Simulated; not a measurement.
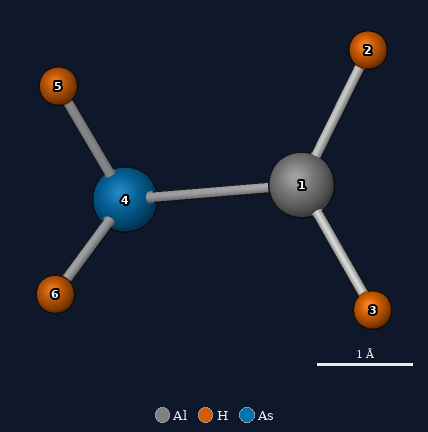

The starting structure (ball-and-stick view, seen at a tilt; atoms are numbered from 1 in the order of the input). Sticks mark near contacts. Bond lengths as drawn: Al–As 2.44 Å, Al–H 1.59 Å and As–H 1.52 Å.

## Run report: AlAsH$_{4}$, geometry relaxation

AlAsH$_{4}$, computed with RKS PBE0-D4/def2-TZVP.

Figures and captions count atoms from 1; the log counts them from 0 in places.

**Input**
```yaml
crystal:
  periodic: [false, false, false]
  atoms:
    - {symbol: Al, position_ang: [-0.527140, -1.353668, 0.030190]}
    - {symbol: H, position_ang: [-1.082853, -0.896937, -1.393355]}
    - {symbol: H, position_ang: [0.510868, -2.551324, 0.121959]}
    - {symbol: As, position_ang: [-1.759250, -0.652407, 2.018514]}
    - {symbol: H, position_ang: [-1.772602, 0.799848, 1.558113]}
    - {symbol: H, position_ang: [-0.471944, -0.468089, 2.811218]}
basis:
  gaussian: {orbitals: def2-TZVP}
hamiltonian: {xc: pbe0, dispersion: d4}
relax: {f_tol: 0.005, max_steps: 200}
```

Run on 4 threads of Intel Xeon @ 2.50GHz, 180 GiB of memory available, shared host.

Run as:
```bash
dft run in.yaml --threads 4 --pin off --events-out ev --progress --plain --max-ram 9574MiB
```

**What the program printed**
```
Functional definition: PBE0
  name "PBE0"
  cite "Adamo & Barone, J. Chem. Phys. 110, 6158 (1999) doi:10.1063/1.478522"
  cite "Perdew, Burke & Ernzerhof, Phys. Rev. Lett. 77, 3865 (1996) doi:10.1103/PhysRevLett.77.3865"
  parent pbe
  parameter a = 0.25
  parameter kappa = 0.804
  parameter beta = 0.06672455060314922
  exchange = (1 - a)*pbe_x(kappa = kappa, mu = beta*pi^2/3) + a*exact_x
  correlation = pbe_c(beta = beta)
878 factors; their error is unknown
mean field evaluation 1: about -67491.9502 eV, gradient 1.4e1 eV
mean field evaluation 2: about -67492.3810 eV, gradient 5.6e0 eV
mean field evaluation 4: about -67492.4594 eV, gradient 5.2e-1 eV
mean field evaluation 8: about -67492.7194 eV, gradient 4.1e-2 eV
mean field -67492.71945191 eV, -2480.3116916494 hartree, gradient 1.0e-5 eV, S^2 0.000000; 0 other end points of the search recorded, 0 dependent functions left out
the calculation of the forces begins
reference -67492.71948391 eV, -2480.3116928252 hartree; 25, 25 occupied and 84, 84 virtual orbitals, 878 factors
relax step   1: F+E_penalty+E_count = -67492.80048847 eV  Δ(F+E_penalty+E_count) = +0.000e0 eV  max|allowed force component| = 4.251e-1 eV/Å  Δτ_max = 0.0000 Å  (23 SCF iters, accepted)
these checks for a lower state are left out or cut short: starts, cluster_reference, orbital_swaps, neighbouring_geometries, increment
878 factors; their error is unknown
mean field evaluation 16: about -67492.4757 eV, gradient 3.1e-2 eV
mean field -67492.73397702 eV, -2480.3122254373 hartree, gradient 1.3e-5 eV, S^2 0.000000; 0 other end points of the search recorded, 0 dependent functions left out
the calculation of the forces begins
reference -67492.73400894 eV, -2480.3122266103 hartree; 25, 25 occupied and 84, 84 virtual orbitals, 878 factors
relax step   2: F+E_penalty+E_count = -67492.81475780 eV  Δ(F+E_penalty+E_count) = -1.427e-2 eV  max|allowed force component| = 2.430e-1 eV/Å  Δτ_max = 0.1197 Å  (28 SCF iters, accepted)
these checks for a lower state are left out or cut short: starts, cluster_reference, orbital_swaps, neighbouring_geometries, increment
878 factors; their error is unknown
mean field -67492.74487356 eV, -2480.3126258777 hartree, gradient 1.2e-5 eV, S^2 0.000000; 0 other end points of the search recorded, 0 dependent functions left out
the calculation of the forces begins
reference -67492.74490543 eV, -2480.3126270490 hartree; 25, 25 occupied and 84, 84 virtual orbitals, 878 factors
relax step   3: F+E_penalty+E_count = -67492.82596438 eV  Δ(F+E_penalty+E_count) = -1.121e-2 eV  max|allowed force component| = 4.678e-2 eV/Å  Δτ_max = 0.0428 Å  (28 SCF iters, accepted)
these checks for a lower state are left out or cut short: starts, cluster_reference, orbital_swaps, neighbouring_geometries, increment
878 factors; their error is unknown
mean field evaluation 32: about -67492.7462 eV, gradient 6.8e-5 eV
mean field -67492.74619620 eV, -2480.3126744840 hartree, gradient 1.2e-5 eV, S^2 0.000000; 0 other end points of the search recorded, 0 dependent functions left out
the calculation of the forces begins
reference -67492.74622800 eV, -2480.3126756525 hartree; 25, 25 occupied and 84, 84 virtual orbitals, 878 factors
relax step   4: F+E_penalty+E_count = -67492.82740273 eV  Δ(F+E_penalty+E_count) = -1.438e-3 eV  max|allowed force component| = 3.653e-2 eV/Å  Δτ_max = 0.0358 Å  (28 SCF iters, accepted)
these checks for a lower state are left out or cut short: starts, cluster_reference, orbital_swaps, neighbouring_geometries, increment
878 factors; their error is unknown
mean field -67492.74641083 eV, -2480.3126823713 hartree, gradient 1.2e-5 eV, S^2 0.000000; 0 other end points of the search recorded, 0 dependent functions left out
the calculation of the forces begins
reference -67492.74644258 eV, -2480.3126835380 hartree; 25, 25 occupied and 84, 84 virtual orbitals, 878 factors
relax step   5: F+E_penalty+E_count = -67492.82769215 eV  Δ(F+E_penalty+E_count) = -2.894e-4 eV  max|allowed force component| = 9.125e-3 eV/Å  Δτ_max = 0.0148 Å  (29 SCF iters, accepted)
these checks for a lower state are left out or cut short: starts, cluster_reference, orbital_swaps, neighbouring_geometries, increment
878 factors; their error is unknown
mean field -67492.74645985 eV, -2480.3126841729 hartree, gradient 1.2e-5 eV, S^2 0.000000; 0 other end points of the search recorded, 0 dependent functions left out
the calculation of the forces begins
reference -67492.74649160 eV, -2480.3126853396 hartree; 25, 25 occupied and 84, 84 virtual orbitals, 878 factors
relax step   6: F+E_penalty+E_count = -67492.82774280 eV  Δ(F+E_penalty+E_count) = -5.065e-5 eV  max|allowed force component| = 6.299e-3 eV/Å  Δτ_max = 0.0040 Å  (29 SCF iters, accepted)
these checks for a lower state are left out or cut short: starts, cluster_reference, orbital_swaps, neighbouring_geometries, increment
878 factors; their error is unknown
mean field -67492.74646208 eV, -2480.3126842546 hartree, gradient 1.2e-5 eV, S^2 0.000000; 0 other end points of the search recorded, 0 dependent functions left out
the calculation of the forces begins
reference -67492.74649383 eV, -2480.3126854214 hartree; 25, 25 occupied and 84, 84 virtual orbitals, 878 factors
relax step   7: F+E_penalty+E_count = -67492.82774677 eV  Δ(F+E_penalty+E_count) = -3.967e-6 eV  max|allowed force component| = 2.582e-4 eV/Å  Δτ_max = 0.0015 Å  (30 SCF iters, accepted)
878 factors; their error is unknown
mean field evaluation 64: about -67491.9834 eV, gradient 1.4e1 eV
```

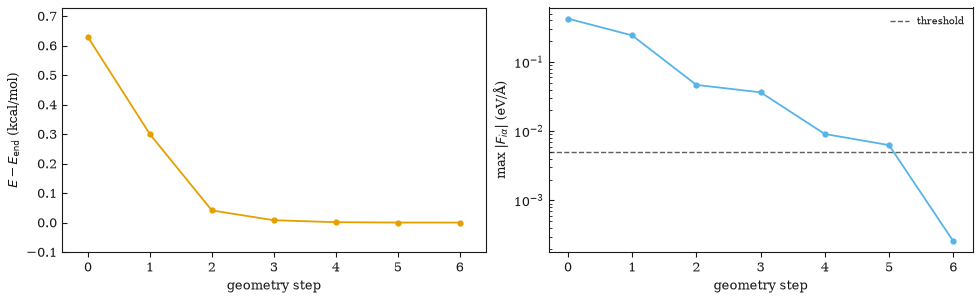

Progress of the relaxation, step by step (the first geometry is step 0 here and step 1 in the log).

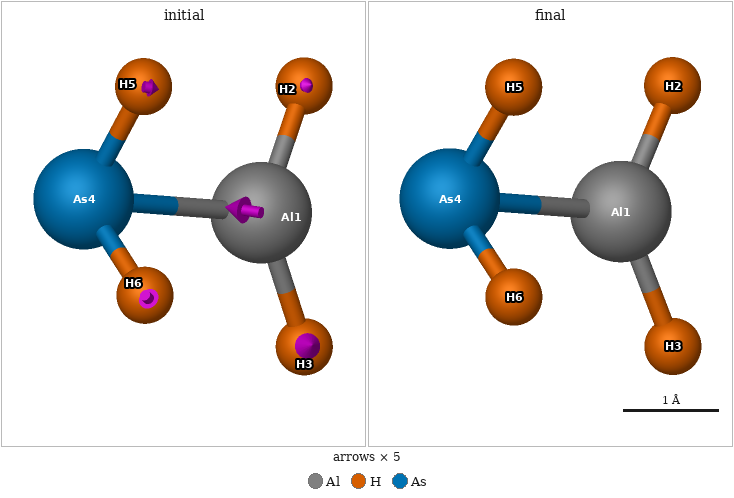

Before (left) and after (right) the relaxation, at one scale (ball-and-stick view, seen at a tilt). The pink arrows give the displacements, magnified 5 times. The energy falls by 0.63 kcal/mol in 6 geometry steps. Largest force component: 0.43 eV/Å at the start, 0.00026 eV/Å at the end. The atom that moves furthest after the best rigid fit is Al1 (0.091 Å). By element the largest moves are Al 0.091 Å, H 0.074 Å, As 0.014 Å. Among the contacts that change: Al1–As4 2.442 → 2.428 Å, Al1–H2 1.595 → 1.587 Å. (Atoms are counted from 1 in the order of the input.)

```
mean field -67492.74646208 eV, -2480.3126842546 hartree, gradient 1.2e-5 eV, S^2 0.000000; 1 other end points of the search recorded, 0 dependent functions left out
the calculation of the forces begins
reference -67492.74649383 eV, -2480.3126854214 hartree; 25, 25 occupied and 84, 84 virtual orbitals, 878 factors
Total energy: -67492.82777852 eV, -2480.3156725789 hartree
Atom 0 at    -0.605402    -1.400283     0.034013 Å, force    -0.000239     0.000147     0.000258 eV/Å
Atom 1 at    -1.067600    -0.877481    -1.390893 Å, force     0.000091     0.000002    -0.000015 eV/Å
Atom 2 at     0.538281    -2.492809     0.159186 Å, force     0.000021    -0.000050    -0.000103 eV/Å
Atom 3 at    -1.768031    -0.644163     2.026434 Å, force     0.000144    -0.000179    -0.000052 eV/Å
Atom 4 at    -1.745753     0.796381     1.535427 Å, force    -0.000057     0.000091    -0.000190 eV/Å
Atom 5 at    -0.454417    -0.504223     2.782471 Å, force     0.000039    -0.000012     0.000102 eV/Å
Dipole moment:     0.070194     0.037368    -0.033726 e Å
```

**Trajectory as extended XYZ (Å, eV, eV/Å), 7 frames, from step=1 to step=7**
```
6
Properties=species:S:1:pos:R:3:forces:R:3 step=1 energy=-67492.80049
Al   -0.5271   -1.3537    0.0302   -0.4251  -0.2317  -0.0352
H    -1.0829   -0.8969   -1.3934    0.1455   0.0806   0.0791
H     0.5109   -2.5513    0.1220    0.1108   0.1153   0.0337
As   -1.7592   -0.6524    2.0185    0.2196   0.0720  -0.1224
H    -1.7726    0.7998    1.5581   -0.0273  -0.0184   0.0091
H    -0.4719   -0.4681    2.8112   -0.0235  -0.0179   0.0358
6
Properties=species:S:1:pos:R:3:forces:R:3 step=2 energy=-67492.81476
Al   -0.6173   -1.4304    0.0123    0.2430   0.1308  -0.0463
H    -1.0532   -0.8728   -1.4182   -0.0305  -0.0854   0.1215
H     0.5422   -2.5197    0.1322   -0.1326   0.0320  -0.0101
As   -1.7363   -0.6435    2.0188   -0.1055   0.0369   0.0869
H    -1.7716    0.8083    1.5613    0.0235  -0.0637  -0.0330
H    -0.4666   -0.4645    2.8403    0.0021  -0.0506  -0.1189
6
Properties=species:S:1:pos:R:3:forces:R:3 step=3 energy=-67492.82596
Al   -0.5890   -1.4012    0.0259    0.0071  -0.0091  -0.0380
H    -1.0647   -0.8747   -1.3964    0.0193  -0.0104   0.0339
H     0.5302   -2.5232    0.1395   -0.0146   0.0319   0.0031
As   -1.7483   -0.6464    2.0177   -0.0316   0.0145   0.0468
H    -1.7703    0.8008    1.5488    0.0159  -0.0158  -0.0119
H    -0.4609   -0.4778    2.8111    0.0039  -0.0111  -0.0337
6
Properties=species:S:1:pos:R:3:forces:R:3 step=4 energy=-67492.82740
Al   -0.5981   -1.3972    0.0287   -0.0207  -0.0095   0.0132
H    -1.0764   -0.8882   -1.3961    0.0100   0.0048   0.0029
H     0.5425   -2.4932    0.1547    0.0025   0.0094  -0.0018
As   -1.7640   -0.6398    2.0200   -0.0206  -0.0365  -0.0055
H    -1.7433    0.8034    1.5422    0.0106   0.0227  -0.0077
H    -0.4637   -0.5076    2.7972    0.0183   0.0092  -0.0011
6
Properties=species:S:1:pos:R:3:forces:R:3 step=5 energy=-67492.82769
Al   -0.6061   -1.4000    0.0346    0.0061  -0.0028  -0.0091
H    -1.0690   -0.8813   -1.3913   -0.0046   0.0048  -0.0017
H     0.5403   -2.4897    0.1570    0.0022  -0.0033   0.0057
As   -1.7697   -0.6438    2.0255   -0.0037   0.0026   0.0074
H    -1.7405    0.7970    1.5370   -0.0085   0.0074  -0.0088
H    -0.4579   -0.5047    2.7839    0.0084  -0.0088   0.0065
6
Properties=species:S:1:pos:R:3:forces:R:3 step=6 energy=-67492.82774
Al   -0.6054   -1.4002    0.0339    0.0001  -0.0001  -0.0003
H    -1.0683   -0.8786   -1.3913   -0.0001   0.0004   0.0002
H     0.5390   -2.4919    0.1591    0.0000  -0.0001   0.0002
As   -1.7683   -0.6438    2.0261   -0.0046  -0.0057  -0.0004
H    -1.7444    0.7967    1.5360   -0.0013   0.0063  -0.0034
H    -0.4554   -0.5048    2.7828    0.0058  -0.0007   0.0037
6
Properties=species:S:1:pos:R:3:forces:R:3 step=7 energy=-67492.82775
Al   -0.6054   -1.4003    0.0340   -0.0002   0.0001   0.0003
H    -1.0676   -0.8775   -1.3909    0.0001   0.0000   0.0000
H     0.5383   -2.4928    0.1592    0.0000  -0.0001  -0.0001
As   -1.7680   -0.6442    2.0264    0.0001  -0.0002  -0.0001
H    -1.7458    0.7964    1.5354   -0.0001   0.0001  -0.0002
H    -0.4544   -0.5042    2.7825    0.0000   0.0000   0.0001
```

**Summary**

```tsv
quantity	value
outcome	converged
total energy	−67492.8278 eV
mean-field energy	−67492.7465 eV
dispersion energy	−0.0813 eV
SCF solution under orbital rotations	stable
largest force (length of the vector) at the end	under 0.001 eV/Å
dipole moment	0.41 D
wall time	14 s (CPU time 46 s)
peak memory	0.56 GiB
```
